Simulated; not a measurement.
# MgSi2: energies, forces and stress near the listed structure

Computed with an electronic-structure code (DFT PBEsol, scalar-relativistic, plane waves, PAW, unless a step's input says otherwise).

**1. The starting structure**

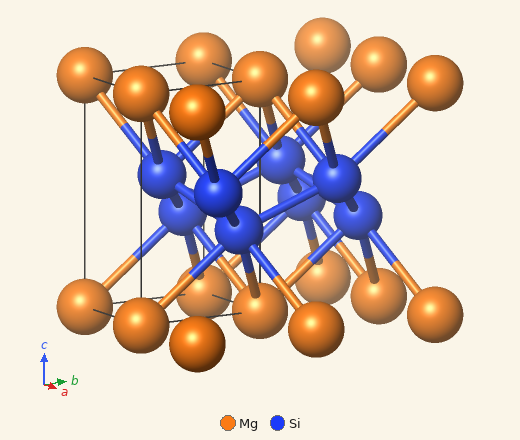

Start, viewed slightly off an axis; magnesium orange, silicon blue. 2×2×1 cells are drawn. Atoms on the faces are drawn again on the opposite ones.

Coordinates:

```
CELL_PARAMETERS angstrom
3.71614 0.00000 0.00000
-1.85807 3.21827 0.00000
0.00000 0.00000 4.84416
ATOMIC_POSITIONS crystal
Mg 0.00000 0.00000 0.00000
Si 0.66667 0.33333 0.60354
Si 0.33333 0.66667 0.39646
```

The structure comes from the Materials Project (structure only).

**2. One element swapped: Si → Ge, probe on a coarse mesh**

The change: Ge takes all sites of Si, and lengths are scaled by 1.030 as a first guess of the size; strain xx, yy, zz, yz, xz, xy = -1.4, -1.4, -2.9, +0.0, +0.0, +0.0 %; atoms moved by 0.03 Å root mean square, at most 0.04 Å.

input.yaml reads:

```yaml
crystal:
  lattice:
    - [3.7741256463, 0.0, 0.0]
    - [-1.8870628232, 3.2684886868, 0.0]
    - [0.0, 0.0, 4.8449204931]
  atoms:
    - { symbol: Mg, position: [0.0, 0.0, 0.0] }
    - { symbol: Ge, position: [0.66666667, 0.33333333, 0.5959561254] }
    - { symbol: Ge, position: [0.33333333, 0.66666667, 0.4040438746] }
basis:
  ecutwfc: 420
kpoints:
  mp_grid: { grid: [6, 6, 4] }
hamiltonian:
  xc: pbesol
scf:
  occupations: { method: gaussian, width: 0.1 }
output:
  forces: true
  stress: true
  eigenvalues: true
```

Started as:

```sh
dft run input.yaml --threads 1 --pin off --max-ram 1331MiB --backend cpu --events-out ev --progress --plain --runs-dir out
```

Q: Estimate wall time and peak memory on 1 thread of an x86-64 CPU, shared host.

About 2 s, with a peak of 0.36 GiB.
